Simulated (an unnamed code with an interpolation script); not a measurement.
# Density of states of TiO₂: LDA and G₀W₀

Anatase (TiO₂), tetragonal, space group I4₁/amd (No. 141), a = 3.784 Å and c = 9.515 Å. LDA levels and G₀W₀ quasiparticle levels, both computed with an electronic-structure code and interpolated to a dense mesh through Wannier functions; each level is drawn as a Gaussian (σ = 0.21 eV), and only the bands next to the gap are shown, the empty ones as far up as the interpolation can be trusted.

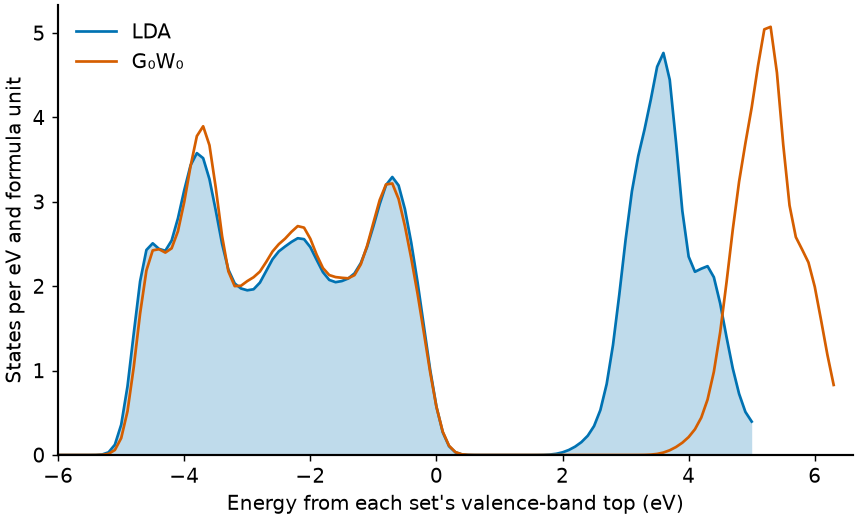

The quasiparticle correction widens the gap from 2.04 to 3.67 eV. The filled bands in the plot are 4.79 eV wide in LDA and 4.77 eV in G₀W₀. Basis and mesh are finite, so the G₀W₀ gap isn't fully converged. It also depends on the LDA levels that it starts from.

Wall times in the study that this comes from, which may hold more runs than are used here (LDA, TiO2, 6 atoms, k-mesh 6×6×6, cutoff 420 eV), all on 1 × NVIDIA GB200 (shared by up to 2 runs) with 16 threads of Arm Neoverse V2, shared host:

| run | empty bands | screening cutoff | frequencies | wall time |
| --- | --- | --- | --- | --- |
| SCF and Wannier overlaps | – | – | – | 15 s |
| G0W0 | 313 | 160 eV | contour deformation | 40 s |
